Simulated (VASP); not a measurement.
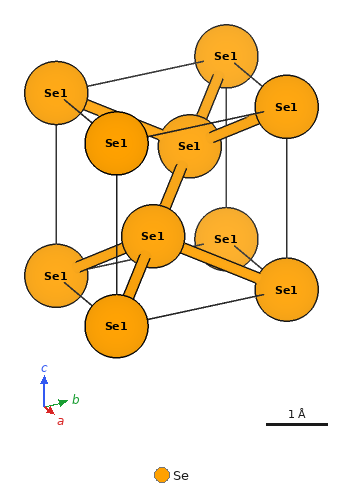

The input geometry (ball-and-stick view of the cell 3 times as large as that of the calculation, set on its symmetry axes, seen slightly off an axis; atoms are numbered from 1 in the order of the input). Near neighbours in the crystal (not all of them lie inside the picture): Se has 6 Se at 2.50 Å.

# Geometry relaxation of Se (part 1 of 3)

System: Se (R-3m, 1 atom in the cell).
Method: Kohn-Sham DFT of a periodic cell, r2SCAN, VASP PAW PBE potentials, recommended, no spin polarisation (VASP 6.6.1).

The structure derives from an entry of the Crystallography Open Database.

## OSZICAR
```
N       E                     dE             d eps       ncg     rms          rms(c)
DAV:   1    -0.704586979908E+00   -0.70459E+00   -0.33662E+03 12754   0.795E+02
DAV:   2    -0.136215463707E+02   -0.12917E+02   -0.12308E+02 17346   0.885E+01
DAV:   3    -0.137637456950E+02   -0.14220E+00   -0.13985E+00 14637   0.103E+01
DAV:   4    -0.137638341325E+02   -0.88438E-04   -0.88437E-04 19292   0.281E-01
DAV:   5    -0.137638341644E+02   -0.31948E-07   -0.32104E-07 14770   0.318E-03    0.751E+00
DAV:   6    -0.124758988952E+02    0.12879E+01   -0.23363E-01 15918   0.487E+00    0.475E+00
DAV:   7    -0.139624161101E+02   -0.14865E+01   -0.26130E-01 14980   0.459E+00    0.558E-01
DAV:   8    -0.127181410542E+02    0.12443E+01   -0.25914E-01 15169   0.488E+00    0.323E-01
DAV:   9    -0.127181833216E+02   -0.42267E-04   -0.14955E-03 17129   0.472E-01    0.279E-01
DAV:  10    -0.127120366166E+02    0.61467E-02   -0.61826E-04 14826   0.285E-01    0.453E-01
DAV:  11    -0.127104321947E+02    0.16044E-02   -0.11564E-02 12726   0.141E+00    0.928E-01
DAV:  12    -0.127190386718E+02   -0.86065E-02   -0.29657E-03 12782   0.680E-01    0.129E+00
DAV:  13    -0.127192758168E+02   -0.23714E-03   -0.34626E-05 19208   0.770E-02    0.126E+00
DAV:  14    -0.127196185232E+02   -0.34271E-03   -0.26461E-04 14231   0.216E-01    0.789E-01
DAV:  15    -0.127201415084E+02   -0.52299E-03   -0.11058E-04 14805   0.151E-01    0.554E-01
DAV:  16    -0.127201524575E+02   -0.10949E-04   -0.48951E-06 16891   0.273E-02    0.508E-01
DAV:  17    -0.127202870052E+02   -0.13455E-03   -0.24485E-05 13594   0.722E-02    0.386E-01
DAV:  18    -0.127203668849E+02   -0.79880E-04   -0.20841E-05 14833   0.706E-02    0.256E-01
DAV:  19    -0.127204027614E+02   -0.35876E-04   -0.10753E-05 15967   0.472E-02    0.151E-01
DAV:  20    -0.127204185330E+02   -0.15772E-04   -0.62136E-06 15134   0.360E-02    0.676E-02
DAV:  21    -0.127204220620E+02   -0.35290E-05   -0.18702E-06 16954   0.189E-02    0.201E-02
DAV:  22    -0.127204225502E+02   -0.48823E-06   -0.18366E-07 14707   0.599E-03    0.564E-03
DAV:  23    -0.127204226493E+02   -0.99005E-07   -0.20766E-08  6685   0.193E-03
   1 F= -.10133944E+02 E0= -.10133281E+02  d E =-.101339E+02
       N       E                     dE             d eps       ncg     rms          rms(c)
DAV:   1    -0.153218202294E+02   -0.26014E+01   -0.87602E+01 12537   0.524E+01    0.789E+00
DAV:   2    -0.146409254266E+02    0.68089E+00   -0.39766E+00 14182   0.145E+01    0.546E+00
DAV:   3    -0.134726178545E+02    0.11683E+01   -0.76672E-01 13839   0.675E+00    0.301E+00
DAV:   4    -0.146284198904E+02   -0.11558E+01   -0.88384E-01 14686   0.571E+00    0.106E+00
DAV:   5    -0.136428501283E+02    0.98557E+00   -0.47925E-01 13664   0.445E+00    0.823E-01
DAV:   6    -0.137444969704E+02   -0.10165E+00   -0.21246E-02 17087   0.152E+00    0.219E-01
DAV:   7    -0.137729188612E+02   -0.28422E-01   -0.14293E-02 12775   0.916E-01    0.298E-02
DAV:   8    -0.137789022351E+02   -0.59834E-02   -0.32229E-03 15176   0.676E-01    0.583E-02
DAV:   9    -0.137790376740E+02   -0.13544E-03   -0.44939E-04 16737   0.191E-01    0.430E-02
DAV:  10    -0.137791496840E+02   -0.11201E-03   -0.16401E-04 12817   0.130E-01    0.147E-02
DAV:  11    -0.137791897986E+02   -0.40115E-04   -0.34101E-05 13881   0.525E-02    0.919E-03
DAV:  12    -0.137792070700E+02   -0.17271E-04   -0.15967E-05 12670   0.367E-02    0.288E-03
DAV:  13    -0.137792083681E+02   -0.12980E-05   -0.11534E-06 17878   0.114E-02    0.113E-03
DAV:  14    -0.137792089958E+02   -0.62771E-06   -0.16242E-07 14035   0.500E-03    0.269E-04
DAV:  15    -0.137792090371E+02   -0.41348E-07   -0.12330E-07 13181   0.383E-03
   2 F= -.94516612E+01 E0= -.94500447E+01  d E =0.682282E+00
       N       E                     dE             d eps       ncg     rms          rms(c)
DAV:   1    -0.144919068738E+02   -0.71270E+00   -0.44475E+01 12817   0.510E+01    0.839E+00
DAV:   2    -0.137167031631E+02    0.77520E+00   -0.83282E-01 15358   0.737E+00    0.355E+00
DAV:   3    -0.134564372934E+02    0.26027E+00   -0.64037E-01 12621   0.656E+00    0.159E+00
DAV:   4    -0.134640014441E+02   -0.75642E-02   -0.18174E-01 13552   0.330E+00    0.999E-01
DAV:   5    -0.135663110052E+02   -0.10231E+00   -0.37688E-02 13825   0.188E+00    0.783E-02
DAV:   6    -0.135677516536E+02   -0.14406E-02   -0.21181E-03 17997   0.441E-01    0.335E-02
DAV:   7    -0.135681358871E+02   -0.38423E-03   -0.31581E-04 13377   0.200E-01    0.210E-02
DAV:   8    -0.135683046708E+02   -0.16878E-03   -0.10984E-04 13811   0.992E-02    0.231E-03
DAV:   9    -0.135683096360E+02   -0.49652E-05   -0.62775E-06 15624   0.323E-02    0.206E-03
DAV:  10    -0.135683101281E+02   -0.49207E-06   -0.36141E-07 14833   0.715E-03    0.121E-03
DAV:  11    -0.135683099827E+02    0.14531E-06   -0.10502E-07  8764   0.331E-03    0.709E-04
DAV:  12    -0.135683100487E+02   -0.65950E-07   -0.20551E-08  6727   0.194E-03
   3 F= -.10442674E+02 E0= -.10441348E+02  d E =-.308731E+00
       N       E                     dE             d eps       ncg     rms          rms(c)
DAV:   1    -0.135216284502E+02    0.46682E-01   -0.10127E-01 12894   0.223E+00    0.372E-01
DAV:   2    -0.135202291164E+02    0.13993E-02   -0.28191E-03 15218   0.476E-01    0.183E-01
DAV:   3    -0.135196076833E+02    0.62143E-03   -0.17543E-03 12663   0.399E-01    0.414E-02
DAV:   4    -0.135201068212E+02   -0.49914E-03   -0.23443E-04 14336   0.138E-01    0.353E-02
DAV:   5    -0.135201111748E+02   -0.43536E-05   -0.21691E-05 14553   0.653E-02    0.388E-03
DAV:   6    -0.135201169398E+02   -0.57649E-05   -0.14291E-05 13230   0.543E-02    0.154E-03
DAV:   7    -0.135201208209E+02   -0.38811E-05   -0.11497E-06 13622   0.144E-02    0.911E-04
DAV:   8    -0.135201210586E+02   -0.23779E-06   -0.28024E-07 14805   0.738E-03    0.217E-04
DAV:   9    -0.135201210672E+02   -0.85429E-08   -0.11217E-08  6727   0.131E-03
   4 F= -.10446501E+02 E0= -.10445241E+02  d E =-.312557E+00
       N       E                     dE             d eps       ncg     rms          rms(c)
DAV:   1    -0.135099842434E+02    0.10137E-01   -0.40229E-03 12901   0.442E-01    0.740E-02
DAV:   2    -0.135099289374E+02    0.55306E-04   -0.11525E-04 15148   0.962E-02    0.367E-02
DAV:   3    -0.135099056838E+02    0.23254E-04   -0.70474E-05 12656   0.804E-02    0.825E-03
DAV:   4    -0.135099262493E+02   -0.20565E-04   -0.89368E-06 14476   0.270E-02    0.690E-03
DAV:   5    -0.135099275236E+02   -0.12743E-05   -0.88779E-07 14427   0.133E-02    0.726E-04
DAV:   6    -0.135099276418E+02   -0.11823E-06   -0.54950E-07 13349   0.107E-02    0.336E-04
DAV:   7    -0.135099278052E+02   -0.16337E-06   -0.46005E-08  9058   0.295E-03    0.205E-04
DAV:   8    -0.135099277967E+02    0.84603E-08   -0.12593E-08  6349   0.168E-03
   5 F= -.10446605E+02 E0= -.10445358E+02  d E =-.312661E+00
       N       E                     dE             d eps       ncg     rms          rms(c)
DAV:   1    -0.135646397376E+02   -0.54712E-01   -0.13974E+00 13853   0.747E+00    0.616E-01
DAV:   2    -0.135582610935E+02    0.63786E-02   -0.31325E-02 14966   0.151E+00    0.333E-01
DAV:   3    -0.135577043697E+02    0.55672E-03   -0.99255E-03 15253   0.933E-01    0.756E-02
DAV:   4    -0.135589052078E+02   -0.12008E-02   -0.65244E-04 15071   0.283E-01    0.519E-02
DAV:   5    -0.135583357287E+02    0.56948E-03   -0.45597E-04 14448   0.192E-01    0.237E-02
DAV:   6    -0.135589175130E+02   -0.58178E-03   -0.21963E-04 12698   0.145E-01    0.407E-03
DAV:   7    -0.135589262198E+02   -0.87068E-05   -0.61778E-06 16002   0.292E-02    0.294E-03
DAV:   8    -0.135589262567E+02   -0.36858E-07   -0.10986E-07 14833   0.357E-03
   6 F= -.10471271E+02 E0= -.10469909E+02  d E =-.246669E-01
       N       E                     dE             d eps       ncg     rms          rms(c)
DAV:   1    -0.135944552178E+02   -0.35529E-01   -0.14519E+00 13657   0.755E+00    0.638E-01
DAV:   2    -0.135886649073E+02    0.57903E-02   -0.29824E-02 14805   0.150E+00    0.341E-01
DAV:   3    -0.135880835991E+02    0.58131E-03   -0.97051E-03 14875   0.944E-01    0.755E-02
DAV:   4    -0.135892865332E+02   -0.12029E-02   -0.67122E-04 14644   0.293E-01    0.501E-02
DAV:   5    -0.135887194690E+02    0.56706E-03   -0.44809E-04 14063   0.197E-01    0.236E-02
DAV:   6    -0.135892998092E+02   -0.58034E-03   -0.21178E-04 12558   0.147E-01    0.440E-03
DAV:   7    -0.135893069850E+02   -0.71757E-05   -0.54518E-06 16240   0.271E-02    0.310E-03
DAV:   8    -0.135893067036E+02    0.28141E-06   -0.15643E-07 14525   0.436E-03    0.173E-03
DAV:   9    -0.135893086438E+02   -0.19403E-05   -0.16908E-06 12586   0.156E-02    0.111E-03
DAV:  10    -0.135893087349E+02   -0.91094E-07   -0.87116E-08 12628   0.330E-03
   7 F= -.10480305E+02 E0= -.10479035E+02  d E =-.337008E-01
       N       E                     dE             d eps       ncg     rms          rms(c)
DAV:   1    -0.135926636817E+02   -0.33550E-02   -0.37266E-02 13510   0.120E+00    0.102E-01
DAV:   2    -0.135925316539E+02    0.13203E-03   -0.71101E-04 14798   0.235E-01    0.546E-02
DAV:   3    -0.135925216728E+02    0.99811E-05   -0.23194E-04 14581   0.150E-01    0.114E-02
DAV:   4    -0.135925504269E+02   -0.28754E-04   -0.16841E-05 14896   0.470E-02    0.744E-03
DAV:   5    -0.135925362970E+02    0.14130E-04   -0.11005E-05 13979   0.316E-02    0.355E-03
DAV:   6    -0.135925498970E+02   -0.13600E-04   -0.51545E-06 12670   0.230E-02    0.655E-04
DAV:   7    -0.135925501163E+02   -0.21924E-06   -0.12604E-07 14707   0.409E-03    0.467E-04
DAV:   8    -0.135925501524E+02   -0.36109E-07   -0.13753E-09  6468   0.394E-04
   8 F= -.10480497E+02 E0= -.10479291E+02  d E =-.338920E-01
       N       E                     dE             d eps       ncg     rms          rms(c)
DAV:   1    -0.135934157885E+02   -0.86567E-03   -0.31017E-03 13489   0.347E-01    0.296E-02
DAV:   2    -0.135934052142E+02    0.10574E-04   -0.58487E-05 14742   0.675E-02    0.158E-02
DAV:   3    -0.135934047154E+02    0.49884E-06   -0.19231E-05 14504   0.433E-02    0.328E-03
DAV:   4    -0.135934070119E+02   -0.22965E-05   -0.13950E-06 14987   0.136E-02    0.212E-03
DAV:   5    -0.135934056754E+02    0.13365E-05   -0.91820E-07 14014   0.918E-03    0.100E-03
DAV:   6    -0.135934067736E+02   -0.10982E-05   -0.43007E-07 12691   0.668E-03    0.187E-04
DAV:   7    -0.135934067953E+02   -0.21628E-07   -0.96885E-09  6433   0.116E-03
   9 F= -.10480491E+02 E0= -.10479300E+02  d E =-.338868E-01
       N       E                     dE             d eps       ncg     rms          rms(c)
DAV:   1    -0.136598222816E+02   -0.66416E-01   -0.16689E-01 12964   0.278E+00    0.441E-01
DAV:   2    -0.136574898351E+02    0.23324E-02   -0.48840E-03 14518   0.613E-01    0.226E-01
DAV:   3    -0.136564972159E+02    0.99262E-03   -0.28373E-03 12649   0.506E-01    0.520E-02
DAV:   4    -0.136572120924E+02   -0.71488E-03   -0.25738E-04 14616   0.154E-01    0.418E-02
DAV:   5    -0.136572204373E+02   -0.83449E-05   -0.25387E-05 14371   0.689E-02    0.357E-03
DAV:   6    -0.136572270117E+02   -0.65744E-05   -0.18570E-05 13909   0.555E-02    0.261E-03
DAV:   7    -0.136572343287E+02   -0.73169E-05   -0.18209E-06 13475   0.179E-02    0.182E-03
DAV:   8    -0.136572354144E+02   -0.10857E-05   -0.55200E-07 14630   0.108E-02    0.356E-04
DAV:   9    -0.136572354376E+02   -0.23147E-07   -0.11865E-08  7847   0.134E-03
  10 F= -.10478955E+02 E0= -.10477777E+02  d E =0.153669E-02
       N       E                     dE             d eps       ncg     rms          rms(c)
DAV:   1    -0.136151761809E+02    0.42059E-01   -0.80048E-02 12992   0.195E+00    0.312E-01
DAV:   2    -0.136140835009E+02    0.10927E-02   -0.22058E-03 14511   0.415E-01    0.157E-01
DAV:   3    -0.136135895618E+02    0.49394E-03   -0.13455E-03 12642   0.348E-01    0.359E-02
DAV:   4    -0.136139372627E+02   -0.34770E-03   -0.14007E-04 14455   0.112E-01    0.300E-02
DAV:   5    -0.136139442225E+02   -0.69598E-05   -0.14782E-05 14308   0.527E-02    0.434E-03
DAV:   6    -0.136139472213E+02   -0.29988E-05   -0.10435E-05 13503   0.449E-02    0.165E-03
DAV:   7    -0.136139508007E+02   -0.35794E-05   -0.11720E-06 13146   0.143E-02    0.110E-03
DAV:   8    -0.136139509138E+02   -0.11315E-06   -0.14572E-07 15260   0.554E-03    0.273E-04
DAV:   9    -0.136139509185E+02   -0.46111E-08   -0.80847E-09  6454   0.120E-03
  11 F= -.10480882E+02 E0= -.10479693E+02  d E =-.390523E-03
```

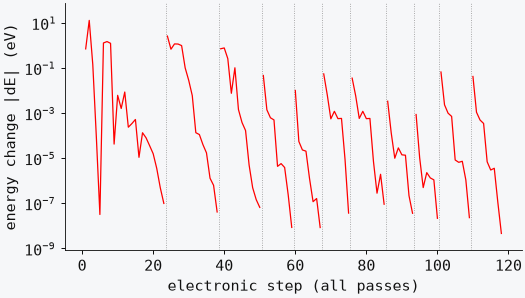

Convergence of the self-consistent field: energy change |dE| against the electronic step. Each stretch between dotted lines is the SCF of one geometry step of a relaxation. The 11 ionic steps take 7 to 23 electronic steps each. The density is held fixed in the first few steps, and dE rises again when its update begins.

## Parts of OUTCAR
```
SYSTEM = Se
   PREC = Accurate
   ENCUT = 520
   EDIFF = 1E-7
   ISMEAR = 0
   LREAL = .False.
   LASPH = .True.
   NELM = 80
   ISIF = 3
   METAGGA = R2SCAN
   IBRION = 2
   NSW = 80
   EDIFFG = -0.002
   PSTRESS = 300.0

 ion  position               nearest neighbor table
   1  0.000  0.000  0.000-

  LATTYP: Found a trigonal (rhomboedric) cell.
 ALAT       =     2.4953421547
 COS(alpha) =    -0.2450923560

  Lattice vectors:

 A1 = (   1.9688647744,   1.1367247430,   1.0286694453)
 A2 = (  -1.9688647744,   1.1367247430,   1.0286694453)
 A3 = (   0.0000000000,  -2.2734494861,   1.0286694453)

Analysis of symmetry for initial positions (statically):
=====================================================================
 Subroutine PRICEL returns:
 Original cell was already a primitive cell.

 Routine SETGRP: Setting up the symmetry group for a
 trigonal (rhombohedral) supercell.

 Subroutine GETGRP returns: Found 12 space group operations
 (whereof 12 operations were pure point group operations)
 out of a pool of 12 trial point group operations.

The static configuration has the point symmetry D_3d.

Analysis of symmetry for dynamics (positions and initial velocities):
=====================================================================
 Subroutine PRICEL returns:
 Original cell was already a primitive cell.

 Routine SETGRP: Setting up the symmetry group for a
 trigonal (rhombohedral) supercell.

 Subroutine GETGRP returns: Found 12 space group operations
 (whereof 12 operations were pure point group operations)
 out of a pool of 12 trial point group operations.

The dynamic configuration has the point symmetry D_3d.

 Subroutine INISYM returns: Found 12 space group operations
 (whereof 12 operations are pure point group operations),
 and found     1 'primitive' translations

----------------------------------------------------------------------------------------

                                     Primitive cell

  volume of cell :      13.8133

  direct lattice vectors                    reciprocal lattice vectors
     1.968864774  1.136724743  1.028669445     0.253953449  0.146620075  0.324043195
    -1.968864774  1.136724743  1.028669445    -0.253953449  0.146620075  0.324043195
     0.000000000 -2.273449486  1.028669445     0.000000000 -0.293240149  0.324043195

  length of vectors
     2.495342155  2.495342155  2.495342340     0.437028366  0.437028366  0.437028348

  position of ions in fractional coordinates (direct lattice)
     0.000000000  0.000000000  0.000000000

  ion indices of the primitive-cell ions
   primitive index   ion index
                 1           1

----------------------------------------------------------------------------------------

 KPOINTS: Automatic mesh
```

The r2SCAN cell relaxation behind this took 25 min of wall time on one MPI rank of Intel Xeon Platinum 8488C (Sapphire Rapids). Command: `mpirun -np 1 vasp_std > vasp.out`. The host was shared, so the time is rough.
